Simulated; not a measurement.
# Band structure of Ta₃Ru₄

A slab with the composition Ta₃Ru₄, 9.5 Å thick, a = 3.053 Å in the plane. These bands were computed with r²SCAN and spin–orbit coupling (a plane-wave cutoff of 500 eV and 12 × 12 × 1 k-points). Zero is the Fermi level.

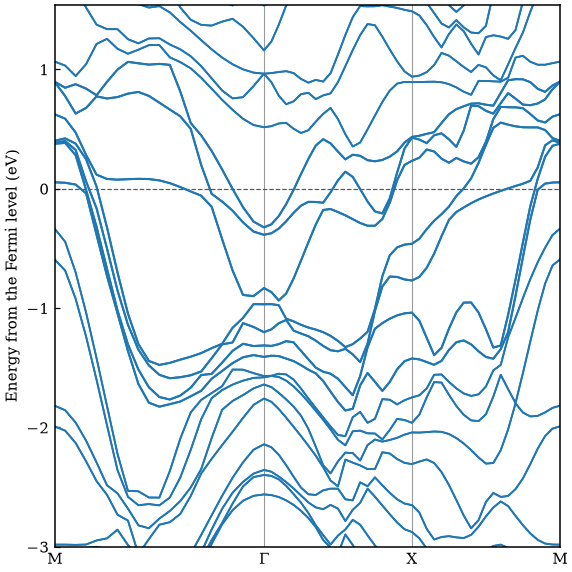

There is no gap: seven bands pass through the Fermi level on the path, each holding both spins. The lowest of them runs from −1.86 eV between X and Γ (about 45 % of the way from X) to 0.05 eV at M. Another, higher up, runs from −1.77 eV between Γ and M (about 45 % of the way from Γ) to 0.38 eV between M and Γ (about 5 % of the way from M).

Run time: 7.6 min on 4 threads of Arm Neoverse V2, shared host (SCF and bands, r2SCAN, spin-orbit, Ta3Ru4, 7 atoms, k-mesh 12×12×1, cutoff 500 eV).
